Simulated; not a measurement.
# Sb2S3 (Stibnite): given cell or relaxed cell?

Aim: gaps of Sb2S3 (Stibnite) at the database cell and after a full relaxation.

Method: PBE, HSE06 and G0W0, plane waves, PAW.

**What was measured.**

- Gap 1.65 eV: optical absorption onset; optical absorption; film (160 nm hydrothermal polycrystalline film on CdS/FTO) (“Ultrafast self-trapping of photoexcited carriers sets the upper limit on antimony trisulfide photovoltaic devices”, 2019, pmc:6778121).

- Gap 1.71 ± 0.03 eV: optical gap, Tauc plot assuming direct allowed transition; UV-vis reflectance, Kubelka-Munk and Tauc plot; powder (crystalline rods about 5.4 um long and 1 um wide, hot-injection synthesis at 150 C for 30 h, dispersed in isop) (“Revealing the formation mechanism and band gap tuning of Sb2S3 nanoparticles”, 2021, pmc:8450970).

- Gap 1.73 eV: optical gap; UV-visible absorption, Kubelka-Munk analysis; bulk crystal (natural single crystal) (“Phase transition mechanism and bandgap engineering of Sb2S3 at gigapascal pressures”, 2021, pmc:9814834).

- Gap 1.7 eV: optical absorption onset; optical absorption; bulk crystal (130 nm flake exfoliated from a vapor-transport-grown single crystal) (“Ultrafast self-trapping of photoexcited carriers sets the upper limit on antimony trisulfide photovoltaic devices”, 2019, pmc:6778121).

**1. Starting point**

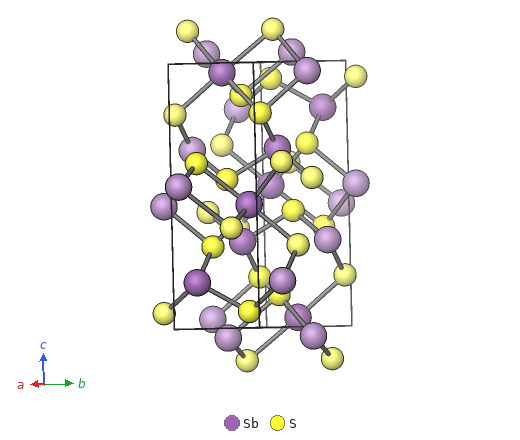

The cell as given, slightly off an axis (antimony purple, sulfur yellow). Some periodic images of atoms are drawn too.

The cell and positions come from the Crystallography Open Database and are kept as given unless a step says otherwise. Spin-orbit coupling is left out unless a step names it. The default PAW set here is soft_2. Its files were made with PBE.

**2. PBE bands at the given cell**

Levels along a band path, at the cheap level, show where the edges lie and whether the meshes to come will hold them.

This step: DFT, PBE, plane waves, PAW.

File input.yaml:

```yaml
crystal:
  lattice:
    - [11.311, 0.0, 0.0]
    - [0.0, 3.8389, 0.0]
    - [0.0, 0.0, 11.223]
  atoms:
    - { symbol: Sb, position: [0.47061, 0.25, 0.32595] }
    - { symbol: Sb, position: [0.02939, 0.75, 0.82595] }
    - { symbol: Sb, position: [0.97061, 0.25, 0.17405] }
    - { symbol: Sb, position: [0.52939, 0.75, 0.67405] }
    - { symbol: Sb, position: [0.35059, 0.75, 0.03602] }
    - { symbol: Sb, position: [0.14941, 0.25, 0.53602] }
    - { symbol: Sb, position: [0.85059, 0.75, 0.46398] }
    - { symbol: Sb, position: [0.64941, 0.25, 0.96398] }
    - { symbol: S, position: [0.29214, 0.25, 0.19181] }
    - { symbol: S, position: [0.20786, 0.75, 0.69181] }
    - { symbol: S, position: [0.79214, 0.25, 0.30819] }
    - { symbol: S, position: [0.70786, 0.75, 0.80819] }
    - { symbol: S, position: [0.5498, 0.75, 0.123] }
    - { symbol: S, position: [0.9502, 0.25, 0.623] }
    - { symbol: S, position: [0.0498, 0.75, 0.377] }
    - { symbol: S, position: [0.4502, 0.25, 0.877] }
    - { symbol: S, position: [0.3751, 0.75, 0.4389] }
    - { symbol: S, position: [0.1249, 0.25, 0.9389] }
    - { symbol: S, position: [0.8751, 0.75, 0.0611] }
    - { symbol: S, position: [0.6249, 0.25, 0.5611] }
kpoints:
  mp_grid: { grid: [2, 6, 2] }
  band_path:
    path:
      - [[0.0, 0.0, 0.0], [0.5, 0.0, 0.0], [0.5, 0.5, 0.0], [0.0, 0.5, 0.0], [0.0, 0.0, 0.0], [0.0, 0.0, 0.5], [0.5, 0.0, 0.5], [0.5, 0.5, 0.5], [0.0, 0.5, 0.5], [0.0, 0.0, 0.5]]
      - [[0.5, 0.0, 0.0], [0.5, 0.0, 0.5]]
      - [[0.0, 0.5, 0.0], [0.0, 0.5, 0.5]]
      - [[0.5, 0.5, 0.0], [0.5, 0.5, 0.5]]
    npoints: 10
hamiltonian:
  xc: pbe
scf:
  occupations: { method: fermi_dirac, width: 0.02 }
  n_extra_bands: 10
output:
  eigenvalues: true
  write_density: true
  write_potential: true
  elf: true
  volumetric_format: npy
```

Started as:

```
dft run input.yaml --threads 3 --pin off --max-ram 92160MiB --backend cuda --events-out ev --progress --plain --runs-dir out --devices 1 --max-vram 13GiB
```

Numbers of over 12 decimals in the logs are rounded to 6 here.

Output:

```text
scf.n_extra_bands = 10 over 96 filled bands (N_el = 192.0): the run solves 106 bands
GPUs: using 1 of 1 available (devices: 1).
Engine: dft, x86_64-unknown-linux-gnu
Pseudopotentials: kind: paw
Pseudopotential: Sb, paw, valence charge 15, recommended cutoff 420 eV (normal), Sb.paw
Pseudopotential: S, paw, valence charge 6, recommended cutoff 420 eV (normal), S.paw
Functional definition: PBE
  parameter kappa = 0.804
  parameter beta = 0.066725
  exchange = pbe_x(kappa = kappa, mu = beta*pi^2/3)
  correlation = pbe_c(beta = beta)
device memory: the entry about to start is reckoned to put 7.0 GiB on a device that reports 28.7 GiB free (of which the cap on the GPU budget leaves the run 13.0 GiB)
GPU FFT provider: cuFFT
GPU libraries: cuBLAS 13.8.2, cuFFT 12.4.0, cuSOLVER 12.3.4
Crystal: 20 atoms, lattice volume = 487.323 Å³
Basis set: ecut = 420 eV, 9525 PW (Γ)
Bands: 106, of which v1, the nominal top of the filled ones, is band 96 counted from 1 (95 counted from 0)
Symmetry: 8 space group operations
Space group: Pnma (ITA 62), of the structure as read, at distance tolerance 7.9e-5 Å
k-points: 16 of 24
Non-local potential: Sb, projectors of the file, l = 0: 2, l = 1: 2, l = 2: 2, l = 3: 2
Non-local potential: S, projectors of the file, l = 0: 2, l = 1: 2, l = 2: 2
PAW form: soft (Blöchl's): semilocal exchange-correlation on the pseudo side does not see the compensation charge
PAW one-centre angular grid: Sb, 590 points (default); XC on 64 Gauss nodes
PAW one-centre angular grid: S, 110 points (default); XC on 64 Gauss nodes
Initial density: superposition of atomic densities (neutral atoms: chi_scale 0, normalization atom), corrected by the library's trained network
Initial wavefunctions: pseudopotential atomic-orbital guess
GPU buffer pool allocated for 172800 grid points (all kernels)
GPU transforms: local potential and band sums: pruned to the plane-wave sphere, on 75×25×75
Functional: x = pbe(κ = 0.804, μ = 0.219515), c = pbe(β = 0.066725)
SCF iter   1: F=—  HF=-62705.681031 eV  |F-HF|=—  |Δ(HF+E_count)|=         —  Δρ=1.50e-3  dr2=1.42e-2  ethr=1.77e-3  ⟨swp⟩=6.6  Hψ=7023  notcnv=0
preconditioner: auto → Resta (q_TF=auto, 2.336 Å⁻¹)  ε∞=6.0  [insulator: Δε(μ)=1.312 eV  Ē_g=7.933 eV  σ=0.020 eV  W_gap=1.00  n_scr=110 (ndim 8)  ℏωp=17.8 eV  f_vac=0.022  D(μ)=0.00/eV (n_scr^D=0)  ε∞_Penn≈6.0]
SCF iter   2: F=—  HF=-62705.678384 eV  |F-HF|=—  |Δ(HF+E_count)|=   2.65e-3  Δρ=7.85e-4  dr2=3.07e-3  ethr=7.38e-6  ⟨swp⟩=2.1  Hψ=3661  notcnv=0  defer=60
SCF iter   3: F=—  HF=-62705.680493 eV  |F-HF|=—  |Δ(HF+E_count)|=   2.11e-3  Δρ=2.57e-4  dr2=2.98e-4  ethr=1.60e-6  ⟨swp⟩=3.0  Hψ=3155  notcnv=0  defer=60
SCF iter   4: F=—  HF=-62705.680303 eV  |F-HF|=—  |Δ(HF+E_count)|=   1.91e-4  Δρ=9.14e-5  dr2=4.86e-5  ethr=1.55e-7  ⟨swp⟩=2.0  Hψ=2322  notcnv=0  defer=60
SCF iter   5: F=—  HF=-62705.681121 eV  |F-HF|=—  |Δ(HF+E_count)|=   8.19e-4  Δρ=2.29e-5  dr2=5.02e-6  ethr=2.53e-8  ⟨swp⟩=2.7  Hψ=2946  notcnv=0  defer=60
SCF iter   6: F=—  HF=-62705.681128 eV  |F-HF|=—  |Δ(HF+E_count)|=   6.83e-6  Δρ=1.09e-5  dr2=9.37e-7  ethr=2.61e-9  ⟨swp⟩=2.0  Hψ=2438  notcnv=0  defer=60
SCF iter   7: F=—  HF=-62705.681129 eV  |F-HF|=—  |Δ(HF+E_count)|=   9.02e-7  Δρ=3.87e-6  dr2=1.25e-7  ethr=4.88e-10  ⟨swp⟩=2.0  Hψ=2454  notcnv=0  defer=60
SCF iter   8: F=-62705.681129 eV  HF=-62705.681129 eV  |F-HF|=3.05e-9  |Δ(HF+E_count)|=   6.97e-8  Δρ=1.26e-6  dr2=1.41e-8  ethr=5.21e-11  ⟨swp⟩=7.2  Hψ=5148  notcnv=0
SCF 1 converged in 8 iterations: F = -62705.681129 eV  dr2 = 1.41e-8
[...]
device memory: the entry about to start is reckoned to put 7.0 GiB on a device that reports 26.9 GiB free (of which the cap on the GPU budget leaves the run 13.0 GiB)
NSCF: frozen V_eff on 124 k-points
SCF converged after 8 iterations
Free energy (F): -62705.681129 eV
Harris-Foulkes:  -62705.681129 eV  (|F-HF|=3.05e-9)
Internal energy: -62705.681129 eV  (E = F + TS)
E sigma→0 (E₀):  -62705.681129 eV
Fermi energy:    7.878736 eV
--- Per-component energies (eV) ---
  E_band       = -1543.474408
  E_kinetic    = 2929.175757
  E_local      = -15922.840107  (includes V_loc(G=0)·N_el)
  E_nonlocal   = 3237.465345
  E_hartree    = 7013.040144
  E_xc         = -2272.412986
  E_vxc        = -1817.512868  (∫ρ·V_xc dr)
  E_paw        = -43796.173194  (= ΣΔE_a)
  E_vpaw       = -3995.843442  (= ΣTr[D̂ρ^β])
  E_aug_tail   = 0.000008  (compensation charges beyond the density's cutoff)
  E_ewald      = -13893.936097
  E_smearing   = -0.000000  (= −TS)
  E_closure    = -0.000000  (closes the sum)
  Σ components = -62705.681129   (vs F -62705.681129, Δ=0.00e0)
--- Band table (eV; the first three rows and the last of 16) ---
  k-point 0: bands = [... 92 lower, 7.0094, 7.0163, 7.0349, 7.2318, 8.6412, 8.7811, 8.8044, 9.0244, ... 6 higher]
  k-point 1: bands = [... 92 lower, 7.0203, 7.0203, 7.1412, 7.1412, 8.5375, 8.5375, 9.3415, 9.3415, ... 6 higher]
  k-point 2: bands = [... 92 lower, 6.8399, 6.9350, 6.9370, 7.0574, 9.0044, 9.0339, 9.3422, 9.5558, ... 6 higher]
  k-point 15: bands = [... 92 lower, 6.4296, 6.4296, 6.4296, 6.4296, 9.3134, 9.3134, 9.3134, 9.3134, ... 6 higher]
```

The job ended after 17 s (1 × NVIDIA H100 80GB HBM3 (shared by 6 runs) with 3 threads of AMD EPYC 7R13 (Zen 3), shared host; peak memory 1.3 GiB; 36 s of CPU time).

In the SCF lines HF is the Harris–Foulkes energy and dr2 the Hartree energy of the density residual, in eV; the loop may stop once dr2 is under the threshold and the program's other checks hold. Hψ counts applications of the Hamiltonian.

This step gave:

```
filled bands         : 96
gap                  : 1.304 eV
valence top at       : Γ
conduction bottom at : k = (0.000, 0.000, 0.450)
least direct gap     : 1.391 eV
```

The gap is indirect, with the least direct gap 0.09 eV higher.

**3. The relaxed cell**

Cell and ions were relaxed with PBE-D3(BJ); that run is not shown. It left this cell:

The structure is orthorhombic, space group Pnma (No. 62). The conventional cell has a = 11.178 Å, b = 3.845 Å, c = 10.934 Å, α = 90.00°, β = 90.00°, γ = 90.00°. Nearest to Sb lie 6 S at 2.57 to 3.02 Å. Nearest to Sb lie 5 S at 2.50 to 2.85 Å. S has 3 Sb at 2.57 to 2.67 Å nearest. Nearest to S lie 5 Sb at 2.50 to 3.02 Å. Nearest to S lie 3 Sb at 2.57 to 3.02 Å. Farther neighbours and most contacts between anions are not listed.

**4. PBE at the relaxed cell**

The cell differs from the one that the last finished run ended in (a 11.311 → 11.178 Å, c 11.223 → 10.934 Å; other edges change by under 0.2 %).

input.yaml, the sections that differ from step 2:

```yaml
crystal:
  lattice:
    - [11.1775086361, 0.0, 0.0]
    - [0.0, 3.8446149737, 0.0]
    - [0.0, 0.0, 10.9337208842]
  atoms:
    - { symbol: Sb, position: [0.4786911157, 0.25, 0.3263370021] }
    - { symbol: Sb, position: [0.0213088843, 0.75, 0.8263370021] }
    - { symbol: Sb, position: [0.9786911157, 0.25, 0.1736629979] }
    - { symbol: Sb, position: [0.5213088843, 0.75, 0.6736629979] }
    - { symbol: Sb, position: [0.3456750825, 0.75, 0.0343046072] }
    - { symbol: Sb, position: [0.1543249175, 0.25, 0.5343046072] }
    - { symbol: Sb, position: [0.8456750825, 0.75, 0.4656953928] }
    - { symbol: Sb, position: [0.6543249175, 0.25, 0.9656953928] }
    - { symbol: S, position: [0.2888367417, 0.25, 0.1936803317] }
    - { symbol: S, position: [0.2111632583, 0.75, 0.6936803317] }
    - { symbol: S, position: [0.7888367417, 0.25, 0.3063196683] }
    - { symbol: S, position: [0.7111632583, 0.75, 0.8063196683] }
    - { symbol: S, position: [0.5504296536, 0.75, 0.1267912156] }
    - { symbol: S, position: [0.9495703464, 0.25, 0.6267912156] }
    - { symbol: S, position: [0.0504296536, 0.75, 0.3732087844] }
    - { symbol: S, position: [0.4495703464, 0.25, 0.8732087844] }
    - { symbol: S, position: [0.3753314178, 0.75, 0.4414561785] }
    - { symbol: S, position: [0.1246685822, 0.25, 0.9414561785] }
    - { symbol: S, position: [0.8753314178, 0.75, 0.0585438215] }
    - { symbol: S, position: [0.6246685822, 0.25, 0.5585438215] }
# kpoints, hamiltonian, scf, output: as in step 2
```

Output:

```text
[...]
GPUs: using 1 of 1 available (devices: 1).
[...]
GPU FFT provider: cuFFT
GPU libraries: cuBLAS 13.8.2, cuFFT 12.4.0, cuSOLVER 12.3.4
Crystal: 20 atoms, lattice volume = 469.857 Å³
Basis set: ecut = 420 eV, 9217 PW (Γ)
Bands: 106, of which v1, the nominal top of the filled ones, is band 96 counted from 1 (95 counted from 0)
Symmetry: 8 space group operations
[...]
k-points: 16 of 24
[...]
--- Band table (eV; the first three rows and the last of 16) ---
  k-point 0: bands = [... 92 lower, 7.4864, 7.5231, 7.6092, 7.7717, 8.9930, 9.3061, 9.3241, 9.6518, ... 6 higher]
  k-point 1: bands = [... 92 lower, 7.5463, 7.5463, 7.6180, 7.6180, 9.0390, 9.0390, 9.8369, 9.8369, ... 6 higher]
  k-point 2: bands = [... 92 lower, 7.3452, 7.3965, 7.4087, 7.6188, 9.2921, 9.3233, 9.7946, 10.0811, ... 6 higher]
  k-point 15: bands = [... 92 lower, 6.9318, 6.9318, 6.9318, 6.9318, 9.7496, 9.7496, 9.7496, 9.7496, ... 6 higher]
[key lines of the parts left out:]
SCF converged after 7 iterations
Free energy (F): -62705.518285 eV
Fermi energy:    8.381525 eV
```

It took 12 s on 1 × NVIDIA H100 80GB HBM3 (shared by 6 runs) with 3 threads; peak memory 1.3 GiB.

This step gave:

```
gap                  : 1.220 eV
valence top at       : k = (0.000, 0.000, 0.100)
conduction bottom at : Γ
least direct gap     : 1.221 eV
```

The gap is indirect, with the least direct gap 0.001 eV higher.

**5. HSE06 at the relaxed cell**

HSE06 mixes in a quarter of exact exchange at short range. Exchange couples all pairs of k points, which makes a full band path dear, so levels are read on the mesh and at chosen points.

This step: DFT, HSE06, plane waves, PAW.

input.yaml, as its differences from that of step 4:

```diff
@@ -27,14 +27,20 @@
 kpoints:
-  mp_grid: { grid: [2, 6, 2] }
+  mp_grid: { grid: [2, 4, 2] }
   band_path:
     path:
-      - [[0.0, 0.0, 0.0], [0.5, 0.0, 0.0], [0.5, 0.5, 0.0], [0.0, 0.5, 0.0], [0.0, 0.0, 0.0], [0.0, 0.0, 0.5], [0.5, 0.0, 0.5], [0.5, 0.5, 0.5], [0.0, 0.5, 0.5], [0.0, 0.0, 0.5]]
-      - [[0.5, 0.0, 0.0], [0.5, 0.0, 0.5]]
-      - [[0.0, 0.5, 0.0], [0.0, 0.5, 0.5]]
-      - [[0.5, 0.5, 0.0], [0.5, 0.5, 0.5]]
-    npoints: 10
+      - [0.0, 0.0, 0.0]
+      - [0.5, 0.0, 0.0]
+      - [0.5, 0.5, 0.0]
+      - [0.0, 0.5, 0.0]
+      - [0.0, 0.0, 0.5]
+      - [0.5, 0.0, 0.5]
+      - [0.5, 0.5, 0.5]
+      - [0.0, 0.5, 0.5]
+      - [0.0, 0.0, 0.45]
+      - [0.0, 0.0, 0.1]
+    npoints: 1
 hamiltonian:
-  xc: pbe
+  xc: hse06
 scf:
-  occupations: { method: fermi_dirac, width: 0.02 }
+  occupations: { method: fixed }
   n_extra_bands: 10
```

Output:

```text
[...]
GPUs: using 1 of 1 available (devices: 1).
[...]
davidson cushion auto → on  (no smearing: the cushion is to keep the highest requested band from converging to the state above it; pin scf.eigensolver.cushion to override)
[...]
GPU FFT provider: cuFFT
GPU libraries: cuBLAS 13.8.2, cuFFT 12.4.0, cuSOLVER 12.3.4
Crystal: 20 atoms, lattice volume = 469.857 Å³
Basis set: ecut = 420 eV, 9217 PW (Γ)
[...]
Fermi energy:    7.472533 eV
[...]
--- Band table (eV; the first three rows and the last of 12) ---
  k-point 0: bands = [... 92 lower, 7.0742, 7.1491, 7.2124, 7.4725, 9.1441, 9.4652, 9.5806, 9.9058, ... 6 higher]
  k-point 1: bands = [... 92 lower, 7.1379, 7.1379, 7.2350, 7.2350, 9.2239, 9.2239, 10.0849, 10.0849, ... 6 higher]
  k-point 2: bands = [... 92 lower, 6.8038, 6.8160, 6.9089, 7.0857, 9.2565, 9.9812, 10.2864, 10.5186, ... 6 higher]
  k-point 11: bands = [... 92 lower, 6.4416, 6.4416, 6.4416, 6.4416, 9.9819, 9.9819, 9.9819, 9.9819, ... 6 higher]
[key lines of the parts left out:]
Free energy (F): -62744.793417 eV
```

Wall time 1.9 min (1 × NVIDIA H100 80GB HBM3 (shared by 6 runs) with 3 threads); peak memory 2.2 GiB.

Numbers from this step:

```
gap                  : 1.672 eV
valence top at       : Γ
conduction bottom at : Γ
least direct gap     : 1.672 eV
```

The gap stands +0.45 eV against PBE.

(Part 1 of 2 ends here.)

[Paths, hosts, dates, memory and timing lines, banners, echoed tables and standing remarks are left out of the program output.]

[Logs are printed without paths, hosts, clocks, repeated set-up lines and the standing remarks that a program may print on its own settings, such as how far it seeks lower states.]

[Runs of the session that timed out or met a known fault of the program may be left out.]

[Cells called generated may have been cut or substituted from an entry of the Crystallography Open Database or the Materials Project.]

[Hosts, paths, dates, database ids (printed as entryN), source tags and the programs' standing remarks are cut or masked in the printed files.]
